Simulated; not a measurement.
## Geometry relaxation, with input and output: Bi2Te2Se (part 1 of 2)

System: Bi2Te2Se (R-3m, 5 atoms in the cell).
Method: DFT, PBE-D4, plane waves, PAW, no spin polarisation.

The structure derives from a Materials Project entry. The geometry comes from this level: PBE.

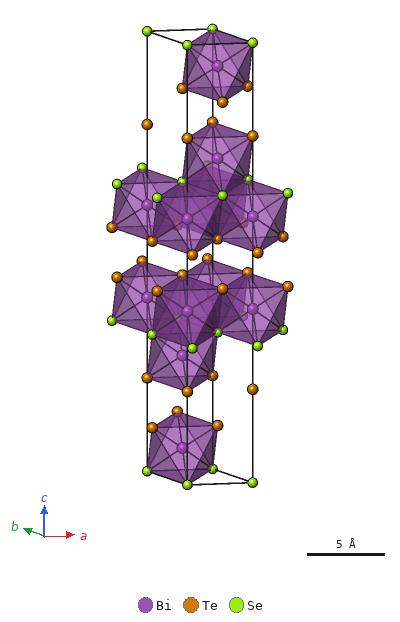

**Figure 1.** The input geometry (polyhedral view of the cell 3 times as large as that of the calculation, set on its symmetry axes, seen at an oblique angle; polyhedra are completed across the faces of the cell). An atom can appear more than once, as a periodic image.

### Input file
```yaml
crystal:
  lattice:
    - [2.1489549808, 1.2406997366, 9.9136118345]
    - [-2.1489549808, 1.2406997366, 9.9136118345]
    - [0.0, -2.4813994732, 9.9136118345]
  atoms:
    - { symbol: Bi, position: [0.6050775615, 0.6050775615, 0.6050775615] }
    - { symbol: Bi, position: [0.3949224385, 0.3949224385, 0.3949224385] }
    - { symbol: Te, position: [0.2121220833, 0.2121220833, 0.2121220833] }
    - { symbol: Te, position: [0.7878779167, 0.7878779167, 0.7878779167] }
    - { symbol: Se, position: [0.0, 0.0, 0.0] }
kpoints:
  mp_grid: { grid: [6, 6, 6] }
hamiltonian:
  xc: pbe
  dispersion: d4
scf:
  occupations: { method: fermi_dirac, width: 0.02 }
relax:
  f_tol: 0.005
  cell: {}
output:
  write_density: true
  write_potential: true
  elf: true
  volumetric_format: npy
```

Hardware: 4 threads of Arm Neoverse V2, 24 GiB of memory available, shared host.

Command:
```bash
dft run input.yaml --threads 4 --pin off --max-ram 5529MiB --backend cpu --events-out ev --progress --plain --runs-dir out
```

### Output
```
basis.fft_grid_basis auto: the FFT boxes are laid along the combinations [[1, -1, 0], [0, 1, 0], [0, -1, 1]] of the cell's own vectors, 4.298, 10.219 and 4.298 Å long. The dense box has 30×72×30 points. Along the cell's own vectors, as sized, it would have 72×72×72, 5.76 times as many. Of the 12 symmetry operations that the crystal satisfies within crystal.symmetry.tolerance (time reversal apart; of a slab, those that keep its plane) the dense box along the cell's own vectors carries 12, and the one as laid loses 8 of those. basis.fft_grid_basis: typed keeps the cell's own vectors: state it where this run's energies or levels are differenced outside the engine with another run's, or held beside a run that keeps those vectors. Those combinations have planes normal to reciprocal vector 3, as the cell's own vectors have. Each planar average written beside output.write_density, output.write_potential has a row for each plane of the box: 30. The volumetric files lie along those combinations, not along the cell's own vectors: a cube or XSF file states them, and fields.json those of NumPy files.
Engine: dft, aarch64-unknown-linux-gnu
Pseudopotentials: kind: paw
Pseudopotential: Bi, paw, valence charge 15, recommended cutoff 420 eV (normal), Bi.paw
Pseudopotential: Te, paw, valence charge 16, recommended cutoff 420 eV (normal), Te.paw
Pseudopotential: Se, paw, valence charge 16, recommended cutoff 420 eV (normal), Se.paw
Functional definition: PBE
  parameter kappa = 0.804
  parameter beta = 0.06672455060314922
  exchange = pbe_x(kappa = kappa, mu = beta*pi^2/3)
  correlation = pbe_c(beta = beta)
Crystal: 5 atoms, lattice volume = 158.590 Å³
Basis set: ecut = 420 eV, 3117 PW (Γ), FFT grids on a1−a2, a2, −a2+a3, exchange–correlation on 60×144×60 points (8 copies of the dense FFT grid, shifted against one another)
Bands: 47, of which v1, the nominal top of the filled ones, is band 39 counted from 1 (38 counted from 0)
Symmetry: 12 space group operations
Space group: R-3m (ITA 166), of the structure as read, at distance tolerance 5.4e-5 Å
k-points: 32 of 216
Non-local potential: Bi, projectors of the file, l = 0: 2, l = 1: 2, l = 2: 2, l = 3: 2
Non-local potential: Te, projectors of the file, l = 0: 2, l = 1: 2, l = 2: 2, l = 3: 2
Non-local potential: Se, projectors of the file, l = 0: 2, l = 1: 2, l = 2: 3, l = 3: 1
PAW form: soft (Blöchl's): semilocal exchange-correlation on the pseudo side does not see the compensation charge
PAW one-centre angular grid: Bi, 590 points (default); XC on 64 Gauss nodes
PAW one-centre angular grid: Te, 590 points (default); XC on 64 Gauss nodes
PAW one-centre angular grid: Se, 590 points (default); XC on 64 Gauss nodes
Initial density: superposition of atomic densities (neutral atoms: chi_scale 0, normalization atom), corrected by the library's trained network
Initial wavefunctions: pseudopotential atomic-orbital guess
Functional: x = pbe(κ = 0.804, μ = 0.2195149727645171), c = pbe(β = 0.06672455060314922)
SCF iter   1: F=—  HF=-44225.946304 eV  |F-HF|=—  |Δ(HF+E_count)|=         —  Δρ=1.23e-3  dr2=1.11e-2  ethr=1.77e-3  ⟨swp⟩=8.8  Hψ=6467  notcnv=0  defer=1
preconditioner: auto → Resta (q_TF=auto, 2.424 Å⁻¹)  ε∞=4.2  [insulator: Δε(μ)=0.050 eV  Ē_g=8.751 eV  σ=0.020 eV  W_gap=0.55  n_scr=42 (ndim 8)  ℏωp=15.6 eV  f_vac=0.016  D(μ)=0.16/eV (n_scr^D=0)  ε∞_Penn≈4.2]
SCF iter   2: F=—  HF=-44225.942358 eV  |F-HF|=—  |Δ(HF+E_count)|=   3.95e-3  Δρ=5.74e-4  dr2=1.42e-3  ethr=1.42e-5  ⟨swp⟩=3.0  Hψ=2874  notcnv=0  defer=56
SCF iter   3: F=—  HF=-44225.942378 eV  |F-HF|=—  |Δ(HF+E_count)|=   2.03e-5  Δρ=3.40e-4  dr2=1.96e-4  ethr=1.81e-6  ⟨swp⟩=1.9  Hψ=1573  notcnv=0  defer=56
SCF iter   4: F=—  HF=-44225.942541 eV  |F-HF|=—  |Δ(HF+E_count)|=   1.63e-4  Δρ=1.25e-4  dr2=4.04e-5  ethr=2.51e-7  ⟨swp⟩=2.0  Hψ=2135  notcnv=0  defer=56
SCF iter   5: F=—  HF=-44225.942551 eV  |F-HF|=—  |Δ(HF+E_count)|=   1.06e-5  Δρ=5.20e-5  dr2=4.94e-6  ethr=5.18e-8  ⟨swp⟩=2.0  Hψ=1767  notcnv=0  defer=56
SCF iter   6: F=—  HF=-44225.942554 eV  |F-HF|=—  |Δ(HF+E_count)|=   3.10e-6  Δρ=1.06e-5  dr2=1.98e-7  ethr=6.33e-9  ⟨swp⟩=2.0  Hψ=2537  notcnv=0  defer=56
SCF iter   7: F=-44225.942554 eV  HF=-44225.942554 eV  |F-HF|=1.54e-8  |Δ(HF+E_count)|=   2.25e-7  Δρ=4.71e-6  dr2=3.83e-8  ethr=1.28e-10  ⟨swp⟩=10.0  Hψ=11711  notcnv=0
SCF 1 converged in 7 iterations: F = -44225.942554 eV  dr2 = 3.83e-8
  greatest PAW one-centre occupation: 1.000 electrons in one spin orbital (limit 2), on the Se atom at site 4 (counted from 0), in its partial waves of l = 2
relax step   1: F+E_penalty+E_count = -44225.94255446 eV  Δ(F+E_penalty+E_count) = +0.000e0 eV  max|allowed force component| = 6.092e-3 eV/Å  Δτ_max = 0.0000 Å  P = -0.056 GPa  Ω = 158.590 Å³  (7 SCF iters, dr2 threshold 1.00e-7 eV, accepted)
Crystal: 5 atoms, lattice volume = 158.324 Å³
Initial density: handed on by an earlier stage of this run
Initial wavefunctions: those handed on with the density
iter 1 solved again at ethr=1.03e-7 eV; its pass at ethr=3.10e-3 eV (dr2=8.04e-5 eV) is discarded
SCF iter   1: F=—  HF=-44225.942605 eV  |F-HF|=—  |Δ(HF+E_count)|=         —  Δρ=9.95e-5  dr2=7.04e-5  ethr=1.03e-7  ⟨swp⟩=3.0  Hψ=7106  notcnv=0
preconditioner: auto → Resta (q_TF=auto, 2.425 Å⁻¹)  ε∞=4.2  [insulator: Δε(μ)=0.064 eV  Ē_g=8.760 eV  σ=0.020 eV  W_gap=0.67  n_scr=42 (ndim 8)  ℏωp=15.6 eV  f_vac=0.016  D(μ)=0.13/eV (n_scr^D=0)  ε∞_Penn≈4.2]
SCF iter   2: F=—  HF=-44225.942598 eV  |F-HF|=—  |Δ(HF+E_count)|=   7.27e-6  Δρ=6.79e-5  dr2=1.32e-5  ethr=9.02e-8  ⟨swp⟩=1.3  Hψ=1561  notcnv=0
SCF iter   3: F=—  HF=-44225.942598 eV  |F-HF|=—  |Δ(HF+E_count)|=   2.41e-7  Δρ=3.58e-5  dr2=3.35e-6  ethr=1.69e-8  ⟨swp⟩=1.6  Hψ=1631  notcnv=0
SCF iter   4: F=—  HF=-44225.942603 eV  |F-HF|=—  |Δ(HF+E_count)|=   4.77e-6  Δρ=1.77e-5  dr2=7.93e-7  ethr=4.30e-9  ⟨swp⟩=1.0  Hψ=1504  notcnv=0
SCF iter   5: F=—  HF=-44225.942603 eV  |F-HF|=—  |Δ(HF+E_count)|=   1.08e-8  Δρ=4.35e-6  dr2=4.97e-8  ethr=1.02e-9  ⟨swp⟩=2.5  Hψ=2507  notcnv=0
SCF iter   6: F=-44225.942603 eV  HF=-44225.942603 eV  |F-HF|=2.18e-10  |Δ(HF+E_count)|=   2.01e-8  Δρ=9.86e-7  dr2=2.66e-9  ethr=1.15e-11  ⟨swp⟩=9.0  Hψ=9593  notcnv=0
SCF 2 converged in 6 iterations: F = -44225.942603 eV  dr2 = 2.66e-9
relax step   2: F+E_penalty+E_count = -44225.94260254 eV  Δ(F+E_penalty+E_count) = -4.808e-5 eV  max|allowed force component| = 5.361e-3 eV/Å  Δτ_max = 0.0025 Å  P = +0.051 GPa  Ω = 158.324 Å³  energy of the carried Pulay correction = +4.415e-5 eV  (6 SCF iters, dr2 threshold 8.93e-9 eV, accepted)
Crystal: 5 atoms, lattice volume = 158.447 Å³
iter 1 solved again at ethr=2.35e-8 eV; its pass at ethr=3.10e-3 eV (dr2=1.83e-5 eV) is discarded
SCF iter   1: F=—  HF=-44225.942612 eV  |F-HF|=—  |Δ(HF+E_count)|=         —  Δρ=4.97e-5  dr2=1.61e-5  ethr=2.35e-8  ⟨swp⟩=3.0  Hψ=7006  notcnv=0
preconditioner: auto → Resta (q_TF=auto, 2.424 Å⁻¹)  ε∞=4.2  [insulator: Δε(μ)=0.064 eV  Ē_g=8.756 eV  σ=0.020 eV  W_gap=0.66  n_scr=42 (ndim 8)  ℏωp=15.6 eV  f_vac=0.016  D(μ)=0.13/eV (n_scr^D=0)  ε∞_Penn≈4.2]
SCF iter   2: F=—  HF=-44225.942613 eV  |F-HF|=—  |Δ(HF+E_count)|=   1.26e-6  Δρ=3.36e-5  dr2=3.04e-6  ethr=2.07e-8  ⟨swp⟩=1.5  Hψ=1572  notcnv=0
SCF iter   3: F=—  HF=-44225.942613 eV  |F-HF|=—  |Δ(HF+E_count)|=   2.52e-7  Δρ=1.75e-5  dr2=7.94e-7  ethr=3.89e-9  ⟨swp⟩=1.7  Hψ=1756  notcnv=0
SCF iter   4: F=—  HF=-44225.942613 eV  |F-HF|=—  |Δ(HF+E_count)|=   1.25e-8  Δρ=8.67e-6  dr2=1.80e-7  ethr=1.02e-9  ⟨swp⟩=1.1  Hψ=1506  notcnv=0
SCF iter   5: F=—  HF=-44225.942613 eV  |F-HF|=—  |Δ(HF+E_count)|=   6.34e-9  Δρ=2.10e-6  dr2=1.15e-8  ethr=2.31e-10  ⟨swp⟩=2.1  Hψ=2488  notcnv=0
SCF iter   6: F=-44225.942613 eV  HF=-44225.942613 eV  |F-HF|=4.37e-11  |Δ(HF+E_count)|=   3.62e-9  Δρ=4.84e-7  dr2=6.21e-10  ethr=1.10e-11  ⟨swp⟩=8.6  Hψ=9094  notcnv=0
SCF 3 converged in 6 iterations: F = -44225.942613 eV  dr2 = 6.21e-10
relax step   3: F+E_penalty+E_count = -44225.94261309 eV  Δ(F+E_penalty+E_count) = -1.055e-5 eV  max|allowed force component| = 9.693e-5 eV/Å  Δτ_max = 0.0013 Å  P = +0.000 GPa  Ω = 158.447 Å³  energy of the carried Pulay correction = +2.368e-5 eV  (6 SCF iters, dr2 threshold 8.55e-9 eV, accepted)
Initial wavefunctions: pseudopotential atomic-orbital guess (no wavefunctions were taken with the density)
iter 1 solved again at ethr=2.66e-7 eV; its pass at ethr=3.10e-3 eV (dr2=2.07e-4 eV) is discarded
SCF iter   1: F=—  HF=-44225.942586 eV  |F-HF|=—  |Δ(HF+E_count)|=         —  Δρ=1.65e-6  dr2=2.31e-9  ethr=2.66e-7  ⟨swp⟩=4.0  Hψ=10716  notcnv=0
eigensolver tolerance schedule: the retry pair's looser diagonalisation over-reported the residual by 89744.61 of it (diagonalisation noise at an unbounded share of the residual, at the tolerance the schedule requests for it); recorded, not acted on — ethr = c·dr2/N_el stays at c = 1.0e-1
preconditioner: auto → Resta (q_TF=auto, 2.424 Å⁻¹)  ε∞=4.2  [insulator: Δε(μ)=0.064 eV  Ē_g=8.756 eV  σ=0.020 eV  W_gap=0.67  n_scr=42 (ndim 8)  ℏωp=15.6 eV  f_vac=0.016  D(μ)=0.13/eV (n_scr^D=0)  ε∞_Penn≈4.2]
SCF iter   2: F=—  HF=-44225.942594 eV  |F-HF|=—  |Δ(HF+E_count)|=   7.67e-6  Δρ=1.10e-6  dr2=1.22e-9  ethr=2.96e-12  ⟨swp⟩=4.3  Hψ=5153  notcnv=0
SCF iter   3: F=—  HF=-44225.942594 eV  |F-HF|=—  |Δ(HF+E_count)|=  4.58e-10  Δρ=7.52e-7  dr2=5.63e-10  ethr=1.57e-12  ⟨swp⟩=2.0  Hψ=2568  notcnv=0
SCF iter   4: F=—  HF=-44225.942594 eV  |F-HF|=—  |Δ(HF+E_count)|=  2.91e-11  Δρ=2.76e-7  dr2=3.74e-10  ethr=1.00e-12  ⟨swp⟩=2.0  Hψ=2593  notcnv=0
SCF iter   5: F=—  HF=-44225.942594 eV  |F-HF|=—  |Δ(HF+E_count)|=  5.09e-11  Δρ=2.96e-7  dr2=9.39e-11  ethr=1.00e-12  ⟨swp⟩=1.1  Hψ=1506  notcnv=0
SCF iter   6: F=-44225.942594 eV  HF=-44225.942594 eV  |F-HF|=1.46e-11  |Δ(HF+E_count)|=  4.37e-11  Δρ=8.20e-8  dr2=8.07e-12  ethr=1.00e-12  ⟨swp⟩=7.1  Hψ=7517  notcnv=0
SCF 4 converged in 6 iterations: F = -44225.942594 eV  dr2 = 8.07e-12
relax step   4: F+E_penalty+E_count = -44225.94259352 eV  Δ(F+E_penalty+E_count) = +1.957e-5 eV  max|allowed force component| = 9.456e-5 eV/Å  Δτ_max = 0.0000 Å  P = +0.000 GPa  Ω = 158.447 Å³  stress off target by 5.10e-4 GPa  SCF on the basis re-selected at this cell (its energy is not comparable with the rows above)  (6 SCF iters)
```

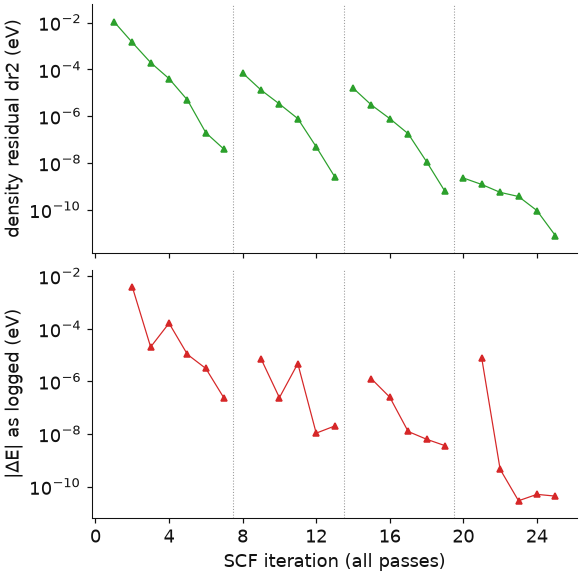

**Figure 2.** Convergence of the self-consistent field: density residual dr2 and size of the energy change against the SCF iteration. The dotted lines part the SCF passes of the relaxation: geometry steps, rejected trials and re-solves on a re-selected basis. The passes take 7, 6, 6 and 6 iterations.

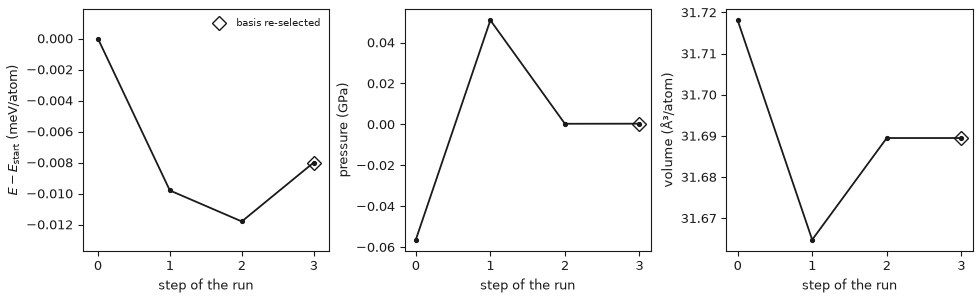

**Figure 3.** Progress of the relaxation, step by step (the first geometry is step 0 here and step 1 in the log). The atoms keep their places relative to the cell (all moves are under 0.005 Å). Cell: a = b 4.298 → 4.297 Å (0.0 %), c 29.741 → 29.733 Å (0.0 %). Volume −0.1 %. The space group stays R-3m (No. 166). Over 2 geometry steps the energy falls by next to nothing (0.0 meV per atom). Largest force component: 0.0061 eV/Å at the start, under 0.0001 eV/Å at the end. The pressure goes from −0.06 to 0.00 GPa. A last SCF at the same geometry on a re-selected plane-wave basis shifts the energy by +0.0 meV per atom.

```
basis re-selected at this cell: Δ(F+E_penalty+E_count) = +1.957e-5 eV, ΔP = +0.000 GPa vs the last step (what re-selecting the basis moved, of the pressure what is left beyond the Pulay correction that the steps carried, after the strain that the cell walked since its last selection, with what the two solves' SCF thresholds leave and, on support functions, any second-order correction that the steps lacked; it is no measure of the basis error at this ecutwfc). This SCF's stress stands 5.10e-4 GPa from its target on what of the cell is left free (relax.cell.stress_tol is 5.00e-2 GPa) and its largest allowed force component is 9.46e-5 eV/Å (relax.f_tol is 5.00e-3 eV/Å): within both
SCF converged after 6 iterations
Free energy (F): -44225.942594 eV
Harris-Foulkes:  -44225.942594 eV  (|F-HF|=1.46e-11)
Internal energy: -44225.942426 eV  (E = F + TS)
E sigma→0 (E₀):  -44225.942510 eV
Entropy (-TS):   -0.000167 eV (-0.033 meV/atom)
Fermi energy:    9.504683 eV
--- Per-component energies (eV) ---
  E_band       = -1094.654734
  E_kinetic    = 1082.663774
  E_local      = -8150.949710  (includes V_loc(G=0)·N_el)
  E_nonlocal   = -93.538649
  E_hartree    = 3887.970189
  E_xc         = -656.969778
  E_vxc        = -596.648578  (∫ρ·V_xc dr)
  E_paw        = -32561.154001  (= ΣΔE_a)
  E_vpaw       = -1112.120322  (= ΣTr[D̂ρ^β])
  E_aug_tail   = -0.001830  (compensation charges beyond the density's cutoff)
  E_ewald      = -7731.561822
  E_disp       = -2.400600  (pairwise vdW)
  E_smearing   = -0.000167  (= −TS)
  E_closure    = -0.000000  (closes the sum)
  Σ components = -44225.942594   (vs F -44225.942594, Δ=0.00e0)
```

The PBE-D4 relaxation behind this (5 atoms in its input) took 13 s on 4 threads of Arm Neoverse V2. The machine was shared, and the program was a development build.
